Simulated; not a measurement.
# AlN: a test of stability by relaxation and further scans

Aim: for AlN, break the symmetry and see whether a relaxation comes back and disturb the structure and relax it again.

Computed with an electronic-structure code (DFT PBE, scalar-relativistic, plane waves, PAW, unless a step's input says otherwise).

3 further runs of the same task are left out: 3 set aside as unsound or not needed.

## 1. The starting structure

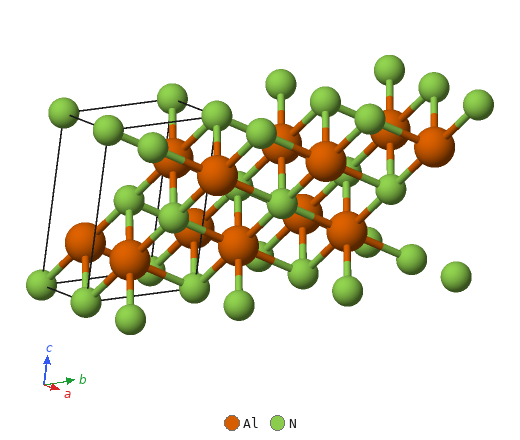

Start, viewed slightly off an axis; aluminium orange, nitrogen green. 2×3×1 cells are drawn. Atoms on the faces are drawn again on the opposite ones.

Coordinates:

```xyz
4
Lattice="0.0000 -2.0353 -2.0353 -2.0353 0.0000 -2.0353 2.0353 2.0353 -4.0705" Properties=species:S:1:pos:R:3 pbc="T T T"
Al    0.0000    0.0000   -6.1058
Al    0.0000    0.0000   -2.0353
N     0.0000    0.0000   -4.0705
N    -2.0353    0.0000   -2.0353
```

It goes back to an entry of the Materials Project, which need not be the stable form.

It is built from the cell relaxed beforehand with the same method (8.43 Å³/atom).

## 2. The undisturbed cell

Input file input.yaml:

```yaml
crystal:
  lattice:
    - [0.0, -2.0352630592, -2.0352630592]
    - [-2.0352630592, 0.0, -2.0352630592]
    - [2.0352630592, 2.0352630592, -4.0705261183]
  atoms:
    - { symbol: Al, position: [0.75, 0.75, 0.75] }
    - { symbol: Al, position: [0.25, 0.25, 0.25] }
    - { symbol: "N", position: [0.5, 0.5, 0.5] }
    - { symbol: "N", position: [0.0, 1.0, 0.0] }
basis:
  ecutwfc: 420
kpoints:
  mp_grid: { grid: [12, 12, 8] }
hamiltonian:
  xc: pbe
scf:
  occupations: { method: gaussian, width: 0.05 }
output:
  forces: true
  stress: true
  eigenvalues: true
```

Command:

```bash
$ dft run input.yaml --threads 1 --pin off --max-ram 2560MiB --backend cpu --events-out ev --progress --plain --runs-dir out
```

The program printed (excerpt; [...] marks lines left out):

```text
Warning: crystal.symmetry: narrowed to the stabiliser of the k-point mesh — unitary ops 24 → 8; excluded 16 operations that carry a point of the 12×12×8 mesh (shift [0, 0, 0]) off the mesh (the run samples exactly the mesh kpoints.mp_grid names, as under crystal.symmetry.detect: false, [...]
Warning: RAYON_NUM_THREADS=1 ignored (pool sized by the plan → 1); use --threads N
[...]
Pseudopotentials: kind: paw
Pseudopotential: Al, paw, valence charge 3, recommended cutoff 420 eV (normal), Al.paw
Pseudopotential: N, paw, valence charge 5, recommended cutoff 420 eV (normal), N.paw
Functional definition: PBE
[...]
Crystal: 4 atoms, lattice volume = 33.723 Å³
Basis set: ecut = 420 eV, 663 PW (Γ), exchange–correlation on 40×40×72 points (8 copies of the dense FFT grid, shifted against one another)
[...]
SCF iter   6: F=-1847.833520 eV  HF=-1847.833520 eV  |F-HF|=8.89e-11  |Δ(HF+E_count)|=   4.15e-9  Δρ=6.82e-7  dr2=1.18e-10  ethr=2.23e-11  ⟨swp⟩=1.8  Hψ=14753  notcnv=0
[...]
SCF converged after 6 iterations
Free energy (F): -1847.833520 eV
[...]
E sigma→0 (E₀):  -1847.833520 eV
Fermi energy:    13.161650 eV
[...]
--- Forces (eV/Å), atoms counted from 1 ---
  atom   1  Al     0.00000000     0.00000000     0.00000000
  atom   2  Al     0.00000000     0.00000000     0.00000000
  atom   3  N     -0.00000000     0.00000000    -0.00000000
  atom   4  N     -0.00000000     0.00000000     0.00000000
[...]
--- Stress (GPa, compression-positive) ---
        0.005639       0.000196      -0.000241
        0.000196       0.005639      -0.000241
       -0.000241      -0.000241       0.005612
  P = ⅓ Tr σ = 0.0056 GPa (0.056 kbar)
--- Band table (eV; the first three rows and the last of 320) ---
  k-point 0: bands = ["-6.4127", "-3.2384", "2.7748", "9.8982", "9.8982", "10.9438", "10.9438", "10.9438", "16.3242", "16.9592", "21.8090", "21.8090"]
[...]
```

It took 7.3 s on 1 thread of Arm Neoverse V1, shared host; peak memory 0.38 GiB.

The cell is repeated 2 times, 4 atoms in all. The reference gives a free energy of -1847.8335 eV, pressure 0.01 GPa, largest force 0.000 eV/Å and gap on the mesh 4.44 eV.

## 3. Variant: mp_grid.shift [0.5, 0.5, 0.5]

Edit input.yaml of step 2 so:

```diff
@@ -13,3 +13,3 @@
 kpoints:
-  mp_grid: { grid: [12, 12, 8] }
+  mp_grid: { grid: [12, 12, 8], shift: [0.5, 0.5, 0.5] }
 hamiltonian:
@@ -20,3 +20,3 @@
   forces: true
+  eigenvalues: true
   stress: true
-  eigenvalues: true
```

Command:

```bash
$ dft run input.yaml --threads 1 --pin off --max-ram 2560MiB --backend cpu --events-out ev --progress --plain --runs-dir out
```

The program printed:

```text
Warning: crystal.symmetry: narrowed to the stabiliser of the k-point mesh — unitary ops 24 → 8; excluded 16 operations that carry a point of the 12×12×8 mesh (shift [0.5, 0.5, 0.5]) off the mesh (the run samples exactly the mesh kpoints.mp_grid names, as under crystal.symmetry.detect: false, and its converged state has the mesh's symmetry, not the crystal's; ε∞, the Born charges and the force constants of a linear response (`dielectric:` by the response, `phonons.method: dfpt`) are averaged over those of the crystal's operations that the state keeps within a tolerance, where `mesh_tensors`, `unaveraged_element` or `gamma_mean_max_change_ev_ang2` stands beside them; a row that `dielectric.field_direction` solves alone is averaged likewise, with nothing beside; a Γ-centred mesh of equal divisions is mapped onto itself by every operation and keeps the whole group, as does a half-shifted one under kpoints.further_shifts: images)
Warning: RAYON_NUM_THREADS=1 ignored (pool sized by the plan → 1); use --threads N
Engine: dft, aarch64-unknown-linux-gnu
[... 4 set-up lines as earlier in the session ...]
  parameter kappa = 0.804
  parameter beta = 0.06672455060314922
  exchange = pbe_x(kappa = kappa, mu = beta*pi^2/3)
  correlation = pbe_c(beta = beta)
Crystal: 4 atoms, lattice volume = 33.723 Å³
Basis set: ecut = 420 eV, 663 PW (Γ), exchange–correlation on 40×40×72 points (8 copies of the dense FFT grid, shifted against one another)
Bands: 12, of which v1, the nominal top of the filled ones, is band 8 counted from 1 (7 counted from 0)
Symmetry: 8 space group operations
k-points: 312 of 1152
Non-local potential: Al, projectors of the file, l = 0: 2, l = 1: 2, l = 2: 1
Non-local potential: N, projectors of the file, l = 0: 2, l = 1: 2, l = 2: 1
PAW form: soft (Blöchl's): semilocal exchange-correlation on the pseudo side does not see the compensation charge
PAW one-centre angular grid: Al, 110 points (default); XC on 64 Gauss nodes
PAW one-centre angular grid: N, 110 points (default); XC on 64 Gauss nodes
Initial density: superposition of atomic densities (neutral atoms: chi_scale 0, normalization atom), corrected by the library's trained network
Initial wavefunctions: pseudopotential atomic-orbital guess
Functional: x = pbe(κ = 0.804, μ = 0.2195149727645171), c = pbe(β = 0.06672455060314922)
SCF iter   1: F=—  HF=-1847.833265 eV  |F-HF|=—  |Δ(HF+E_count)|=         —  Δρ=1.26e-3  dr2=1.37e-4  ethr=1.77e-3  ⟨swp⟩=5.9  Hψ=24694  notcnv=0
preconditioner: auto → none  [insulator: Δε(μ)=4.540 eV  Ē_g=14.425 eV  σ=0.050 eV  W_gap=1.00  n_scr=2 (ndim 8)  ℏωp=25.6 eV  f_vac=0.000  D(μ)=0.00/eV (n_scr^D=0)  ε∞_Penn≈4.1]
SCF iter   2: F=—  HF=-1847.833511 eV  |F-HF|=—  |Δ(HF+E_count)|=   2.46e-4  Δρ=6.56e-4  dr2=3.96e-5  ethr=8.59e-7  ⟨swp⟩=2.2  Hψ=8707  notcnv=0
SCF iter   3: F=—  HF=-1847.833508 eV  |F-HF|=—  |Δ(HF+E_count)|=   3.73e-6  Δρ=2.88e-4  dr2=2.50e-5  ethr=2.47e-7  ⟨swp⟩=2.1  Hψ=5898  notcnv=0
iter 4 did not close the SCF: its close was put off for the readings that it lacked (scf_convergence_deferred on its scf_iter line)
SCF iter   4: F=-1847.833502 eV  HF=-1847.833502 eV  |F-HF|=6.49e-8  |Δ(HF+E_count)|=   5.81e-6  Δρ=2.14e-5  dr2=7.19e-8  ethr=1.56e-7  ⟨swp⟩=2.1  Hψ=5713  notcnv=0
iter 5 did not close the SCF: its close was put off for the readings that it lacked (scf_convergence_deferred on its scf_iter line)
SCF iter   5: F=-1847.833502 eV  HF=-1847.833502 eV  |F-HF|=3.68e-9  |Δ(HF+E_count)|=   5.70e-8  Δρ=4.92e-6  dr2=3.56e-9  ethr=4.49e-10  ⟨swp⟩=2.6  Hψ=6289  notcnv=0
SCF iter   6: F=-1847.833502 eV  HF=-1847.833502 eV  |F-HF|=8.59e-11  |Δ(HF+E_count)|=   4.12e-9  Δρ=6.77e-7  dr2=1.15e-10  ethr=2.23e-11  ⟨swp⟩=1.9  Hψ=14500  notcnv=0
SCF 1 converged in 6 iterations: F = -1847.833502 eV  dr2 = 1.15e-10
SCF converged after 6 iterations
Free energy (F): -1847.833502 eV
Harris-Foulkes:  -1847.833502 eV  (|F-HF|=8.59e-11)
Internal energy: -1847.833502 eV  (E = F + TS)
E sigma→0 (E₀):  -1847.833502 eV
Fermi energy:    13.198288 eV
--- Per-component energies (eV) ---
  E_band       = 74.380331
  E_kinetic    = 324.016946
  E_local      = -342.352578  (includes V_loc(G=0)·N_el)
  E_nonlocal   = 108.195014
  E_hartree    = 124.662972
  E_xc         = -205.839457
  E_vxc        = -219.122432  (∫ρ·V_xc dr)
  E_paw        = -1189.417023  (= ΣΔE_a)
  E_vpaw       = -45.682533  (= ΣTr[D̂ρ^β])
  E_aug_tail   = 0.000195  (compensation charges beyond the density's cutoff)
  E_ewald      = -667.099570
  E_smearing   = -0.000000  (= −TS)
  E_closure    = 0.000000  (closes the sum)
  Σ components = -1847.833502   (vs F -1847.833502, Δ=0.00e0)
--- Forces (eV/Å), atoms counted from 1 ---
  atom   1  Al     0.00000000     0.00000000     0.00000000
  atom   2  Al     0.00000000     0.00000000     0.00000000
  atom   3  N     -0.00000000     0.00000000     0.00000000
  atom   4  N     -0.00000000     0.00000000     0.00000000
  max |Σ_I F_I| component: 1.10e-29 eV/Å
--- Stress (GPa, compression-positive) ---
        0.005732      -0.000200      -0.000120
       -0.000200       0.005732      -0.000120
       -0.000120      -0.000120       0.005116
  P = ⅓ Tr σ = 0.0055 GPa (0.055 kbar)
--- Band table (eV; the first three rows and the last of 312) ---
  k-point 0: bands = ["-6.3754", "-3.2362", "2.8355", "9.7366", "9.8834", "10.7834", "10.8924", "10.8980", "16.4717", "17.1068", "21.5913", "21.8787"]
  k-point 1: bands = ["-6.2533", "-3.5575", "3.3516", "9.7492", "9.9776", "10.2044", "10.7673", "10.8323", "16.8793", "17.1919", "21.7873", "21.9713"]
  k-point 2: bands = ["-5.9782", "-4.1270", "4.3569", "9.0620", "9.8331", "10.1284", "10.5806", "10.7154", "17.3750", "17.4644", "21.5143", "22.1561"]
  k-point 311: bands = ["-2.9283", "-2.7602", "4.0548", "4.4469", "6.8965", "7.3451", "8.5086", "8.9336", "17.5751", "18.2881", "19.7667", "20.1889"]
```

Wall time 7 s (1 thread of Arm Neoverse V1, shared host); peak memory 0.37 GiB.

```
    run     ending  energy change  pressure (GPa)  gap (eV)  force (eV/Å)  cycles   time
 step 2  converged              0             0.0      4.44          0.00       6  7.3 s
variant  converged   0.0 meV/atom             0.0      4.54          0.00       6    7 s
```

Changing the k-point mesh moves the energy by 0.0 meV/atom, and the gap on the mesh goes from 4.44 to 4.54 eV. Sampling errors of the energy have no fixed sign. A gap read on a mesh depends on which points the mesh holds, and a coarse mesh shifts the density too.

## 4. The disturbance

A zone-boundary wave of random shape, sigma 0.1 Å. Displacements in the unstrained cell, with the mean shift removed:

```
atom  ux (Å)  uy (Å)  uz (Å)
 Al1  -0.134  -0.198  -0.100
 Al2   0.134   0.198   0.100
  N3  -0.027  -0.318   0.001
  N4   0.027   0.318  -0.001
```

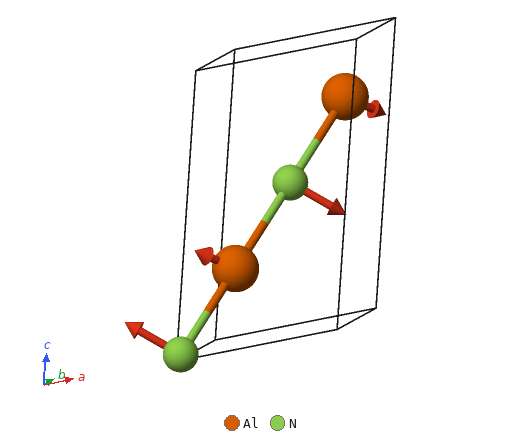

The displacements as arrows, enlarged. Each atom of the cell is drawn once.

## 5. The disturbed cell, one point

Input file input.yaml:

```yaml
crystal:
  lattice:
    - [0.0, -2.0352630592, -2.0352630592]
    - [-2.0352630592, 0.0, -2.0352630592]
    - [2.0352630592, 2.0352630592, -4.0705261183]
  atoms:
    - { symbol: Al, position: [0.8186875215, 0.787327471, 0.7216122935] }
    - { symbol: Al, position: [0.1813124785, 0.212672529, 0.2783877065] }
    - { symbol: "N", position: [0.6136921675, 0.4706771027, 0.4575082448] }
    - { symbol: "N", position: [-0.1136921675, 1.0293228973, 0.0424917552] }
basis:
  ecutwfc: 420
kpoints:
  mp_grid: { grid: [12, 12, 8] }
hamiltonian:
  xc: pbe
scf:
  occupations: { method: gaussian, width: 0.05 }
output:
  forces: true
  stress: true
  eigenvalues: true
  write_density: true
  write_potential: true
  elf: true
  volumetric_format: npy
```

Command:

```bash
$ dft run input.yaml --threads 1 --pin off --max-ram 2560MiB --backend cpu --events-out ev --progress --plain --runs-dir out
```

The program printed:

```text
Warning: RAYON_NUM_THREADS=1 ignored (pool sized by the plan → 1); use --threads N
[... 9 set-up lines as earlier in the session ...]
Crystal: 4 atoms, lattice volume = 33.723 Å³
Basis set: ecut = 420 eV, 663 PW (Γ), exchange–correlation on 40×40×72 points (8 copies of the dense FFT grid, shifted against one another)
Bands: 12, of which v1, the nominal top of the filled ones, is band 8 counted from 1 (7 counted from 0)
Symmetry: 1 space group operations
Space group: P1 (ITA 1), of the structure as read, at distance tolerance 3.2e-5 Å
k-points: 580 of 1152 (time reversal used)
[... 8 set-up lines as earlier in the session ...]
SCF iter   1: F=—  HF=-1844.054424 eV  |F-HF|=—  |Δ(HF+E_count)|=         —  Δρ=5.18e-3  dr2=1.65e-2  ethr=1.77e-3  ⟨swp⟩=6.0  Hψ=48812  notcnv=0
preconditioner: auto → none  [insulator: Δε(μ)=2.369 eV  Ē_g=13.463 eV  σ=0.050 eV  W_gap=1.00  n_scr=2 (ndim 8)  ℏωp=25.6 eV  f_vac=0.000  D(μ)=0.00/eV (n_scr^D=0)  ε∞_Penn≈4.6]
SCF iter   2: F=—  HF=-1844.050781 eV  |F-HF|=—  |Δ(HF+E_count)|=   3.64e-3  Δρ=1.98e-3  dr2=2.51e-3  ethr=1.03e-4  ⟨swp⟩=1.5  Hψ=12080  notcnv=0
SCF iter   3: F=—  HF=-1844.050285 eV  |F-HF|=—  |Δ(HF+E_count)|=   4.96e-4  Δρ=4.12e-4  dr2=8.79e-5  ethr=1.57e-5  ⟨swp⟩=2.7  Hψ=10549  notcnv=0
SCF iter   4: F=—  HF=-1844.050256 eV  |F-HF|=—  |Δ(HF+E_count)|=   2.90e-5  Δρ=1.63e-4  dr2=6.47e-6  ethr=5.49e-7  ⟨swp⟩=2.0  Hψ=10000  notcnv=0
SCF iter   5: F=—  HF=-1844.050257 eV  |F-HF|=—  |Δ(HF+E_count)|=   6.84e-7  Δρ=4.42e-5  dr2=2.61e-7  ethr=4.04e-8  ⟨swp⟩=2.6  Hψ=10498  notcnv=0
SCF iter   6: F=-1844.050257 eV  HF=-1844.050257 eV  |F-HF|=2.09e-9  |Δ(HF+E_count)|=   1.42e-7  Δρ=6.33e-6  dr2=5.05e-9  ethr=6.25e-10  ⟨swp⟩=9.1  Hψ=49703  notcnv=0
SCF 1 converged in 6 iterations: F = -1844.050257 eV  dr2 = 5.05e-9
SCF converged after 6 iterations
Free energy (F): -1844.050257 eV
Harris-Foulkes:  -1844.050257 eV  (|F-HF|=2.09e-9)
Internal energy: -1844.050257 eV  (E = F + TS)
E sigma→0 (E₀):  -1844.050257 eV
Fermi energy:    13.252928 eV
--- Per-component energies (eV) ---
  E_band       = 72.437056
  E_kinetic    = 329.607847
  E_local      = -384.519861  (includes V_loc(G=0)·N_el)
  E_nonlocal   = 112.506310
  E_hartree    = 141.217368
  E_xc         = -206.905513
  E_vxc        = -220.309691  (∫ρ·V_xc dr)
  E_paw        = -1191.007792  (= ΣΔE_a)
  E_vpaw       = -47.281742  (= ΣTr[D̂ρ^β])
  E_aug_tail   = 0.000197  (compensation charges beyond the density's cutoff)
  E_ewald      = -644.948814
  E_smearing   = -0.000000  (= −TS)
  E_closure    = 0.000000  (closes the sum)
  Σ components = -1844.050257   (vs F -1844.050257, Δ=0.00e0)
--- Forces (eV/Å), atoms counted from 1 ---
  atom   1  Al     3.61891031     2.74753028    -1.77656790
  atom   2  Al    -2.93412249   -13.99098415     2.74051065
  atom   3  N      1.26044082    14.63679298    -2.97401322
  atom   4  N     -1.94525530    -3.39330610     2.01008029
  max |Σ_I F_I| component: 3.30e-5 eV/Å
--- Stress (GPa, compression-positive) ---
       17.180411       0.164884       4.683351
        0.164917      89.834002      -3.122779
        4.683356      -3.122749       8.325538
  P = ⅓ Tr σ = 38.4467 GPa (384.467 kbar)
--- Band table (eV; the first three rows and the last of 580) ---
  k-point 0: bands = ["-7.2067", "-2.6891", "2.5359", "7.8794", "8.8720", "10.7438", "11.6397", "12.1305", "14.7693", "16.9674", "20.3364", "20.9035"]
  k-point 1: bands = ["-7.1631", "-2.8811", "2.8816", "7.8759", "8.8639", "10.3609", "11.6143", "12.1234", "15.0102", "16.9836", "20.1608", "20.8945"]
  k-point 2: bands = ["-7.0488", "-3.3039", "3.7689", "7.8537", "8.7946", "9.4631", "11.5885", "12.1116", "15.4861", "17.0397", "19.7118", "20.8825"]
  k-point 579: bands = ["-4.5634", "-1.8481", "3.0966", "4.9292", "6.6995", "6.8266", "8.2047", "10.6457", "15.1966", "16.7915", "18.2614", "20.0729"]
```

It took 32 s on 1 thread of Arm Neoverse V1, shared host; peak memory 0.52 GiB.

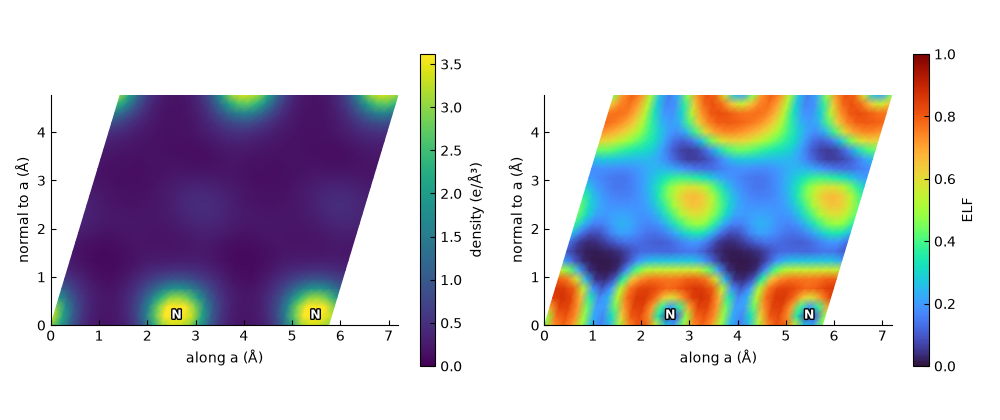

Density (left) and ELF (right) in a lattice plane of the grid's cell (edges 2.88 and 4.99 Å, at 0.029 of the third edge), which holds N. Only atoms in the plane are labelled. Both are smooth fields of the valence electrons: close to the nuclei they are not physical.

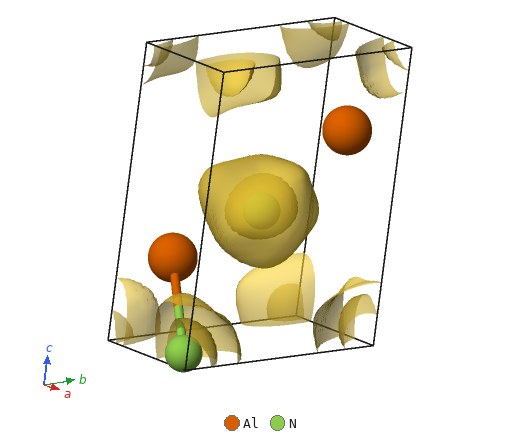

Surface of ELF = 0.76, drawn in one cell.

Outside the cores ELF peaks at 0.89 on the N–Al line, 0.7 Å from N; 0.82 in the shell around N, 0.7 Å from N.

## 6. Relaxation of the disturbed structure

Edit input.yaml of step 5 so:

```diff
@@ -22,5 +22,5 @@
   eigenvalues: true
-  write_density: true
-  write_potential: true
-  elf: true
-  volumetric_format: npy
+relax:
+  adjacent_minimum: "off"
+  f_tol: 0.01
+  max_steps: 80
```

Command:

```bash
$ dft run input.yaml --threads 1 --pin off --max-ram 2560MiB --backend cpu --events-out ev --progress --plain --runs-dir out
```

The program printed (excerpt; [...] marks lines left out):

```text
Warning: output.stress: scf.convergence.dr2_threshold = 1e-7 eV (the SCF's general default) is looser than the 4e-10 eV advised for a printed stress (1e-10 eV for each atom of the cell: 4). What an SCF threshold leaves in a stress goes as its square root, and in the free energy as the [...]
Warning: RAYON_NUM_THREADS=1 ignored (pool sized by the plan → 1); use --threads N
[...]
[... 3 set-up lines as earlier in the session ...]
[...]
  k-point 0: bands = ["-6.4127", "-3.2384", "2.7748", "9.8982", "9.8982", "10.9439", "10.9439", "10.9439", "16.3242", "16.9592", "21.8090", "21.8090"]
[...]
--- Relaxed structure (6 steps of the walk, 6 accepted, 0 SCFs on fresh bases) ---
  F+E_penalty+E_count = -1847.83352009 eV   max|allowed force component| = 2.615e-4 eV/Å
  atoms:
    - { symbol: Al, position: [0.7499948079882544, 0.7500002842632464, 0.7499991234231623] }
    - { symbol: Al, position: [0.24999378719112855, 0.25001088339404615, 0.2499987898519287] }
    - { symbol: N, position: [0.5000041599753247, 0.49999295756991013, 0.500002261538245] }
    - { symbol: N, position: [7.244845292408986e-6, 0.9999958747727973, -1.7481333608460048e-7] }
```

It took 2.8 min on 1 thread of Arm Neoverse V1, shared host; peak memory 0.57 GiB.

Relaxation path:

```csv
step,energy from step 1 (eV/cell),largest force component (eV/Å)
1,0.0000,14.6368
2,-2.3941,7.3355
3,-3.6537,1.7680
4,-3.7832,0.0264
5,-3.7832,0.0263
6,-3.7833,0.0003
```

Step 1 is the start.

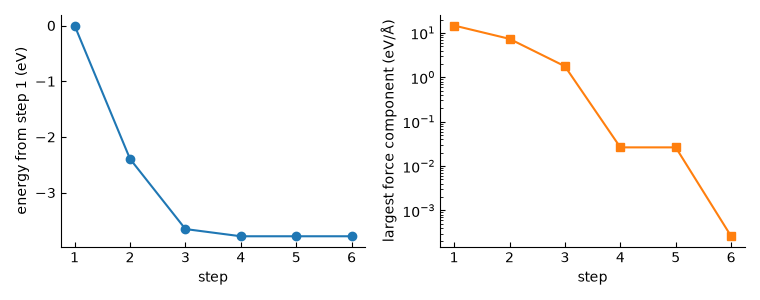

Energy and largest force along the relaxation.

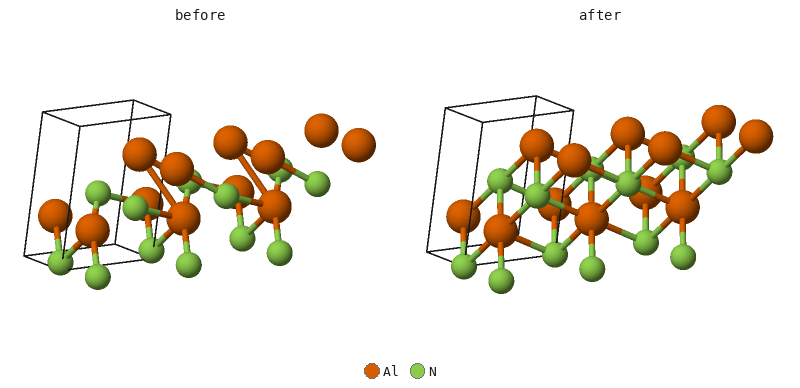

The structure before (left) and after (right) the relaxation, drawn at the same scale.

(Part 1 of 3 ends here.)
